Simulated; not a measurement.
A series of runs on MgH2 (P4_2/mnm).

It takes space group P4_2/mnm (No. 136, tetragonal). The conventional cell has a = 4.517 Å, b = 4.517 Å, c = 3.021 Å, α = 90.00°, β = 90.00°, γ = 90.00°. Nearest to Mg lie 6 H at 1.95 Å. H has 3 Mg at 1.95 Å nearest. Farther neighbours are not listed.

```xyz
6
Lattice="4.5168 0.0000 0.0000 0.0000 4.5168 0.0000 0.0000 0.0000 3.0205" Properties=species:S:1:pos:R:3 pbc="T T T"
Mg    0.0000    0.0000    0.0000
Mg    2.2584    2.2584    1.5103
H     1.3821    1.3821    0.0000
H     0.8763    3.6405    1.5103
H     3.1347    3.1347    0.0000
H     3.6405    0.8763    1.5103
```

The cell and positions come from the Crystallography Open Database and are kept as given unless a step says otherwise.

Gaps on one mesh (4×4×4 mesh, 257 empty bands, screening to 150 eV, PAW set soft_1 files) as the start is changed. Program: an electronic-structure code.

| run | exact-exchange fraction | start gap (eV) | G0W0 gap (eV) |
| --- | --- | --- | --- |
| PBE | 0 | 3.906 | 5.937 |
| PBE with 15 % screened exact exchange | 0.15 | 4.570 | 6.337 |
| PBE with 20 % screened exact exchange | 0.2 | 4.796 | 6.464 |
| PBE with 50 % screened exact exchange | 0.5 | 6.198 | 7.165 |
| PBE with 60 % screened exact exchange | 0.6 | 6.679 | 7.377 |

**Question.** Fit the last column against the exact-exchange fraction by a straight line and predict the withheld run, PBE with 5 % screened exact exchange (exact-exchange fraction = 0.05). How good is the prediction?

Least squares: the means are x = 0.29 and y = 6.656 eV; Σ(x − x̄)(y − ȳ) = 0.6008 and Σ(x − x̄)² = 0.252, so the slope is 2.384.

G0W0: 5.965 +2.3843 x eV, with an r.m.s. residual of 0.019 eV. It predicts 6.084 eV; the run gave 6.074 eV, a miss of −0.010 eV, 1 % of the range of the series. The prediction is good.

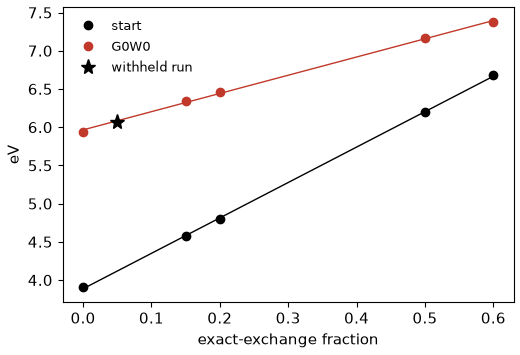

The fit and the withheld run.

The start's gap rises by 4.63 eV per unit and the G0W0 gap by 2.38 eV, 51 % of it: G0W0 removes part of the dependence on its start, not all.

Limits: not at the basis limit; coarse k mesh.

Measured cost of this study's runs, whether or not they are used above (G0W0, MgH2, 6 atoms, k-mesh 4×4×4, cutoff 420 eV, 257 empty bands, screening cutoff 150 eV, contour deformation), all on 1 × NVIDIA H100 80GB HBM3 (shared by up to 6 runs) with 2 threads of AMD EPYC 7R13 (Zen 3), shared host:

| level | runs | wall time |
| --- | --- | --- |
| PBE | 1 | 11 s |
| PBE-type hybrid | 5 | 21 to 41 s each |

[Paths, hosts, dates, memory and timing lines, banners, echoed tables and standing remarks are left out of the program output.]

[Logs are printed without paths, hosts, clocks, repeated set-up lines and the standing remarks that a program may print on its own settings, such as how far it seeks lower states.]

[Runs of the session that timed out or met a known fault of the program may be left out.]

[Cells called generated may have been cut or substituted from an entry of the Crystallography Open Database or the Materials Project.]

[Hosts, paths, dates, database ids (printed as entryN), source tags and the programs' standing remarks are cut or masked in the printed files.]
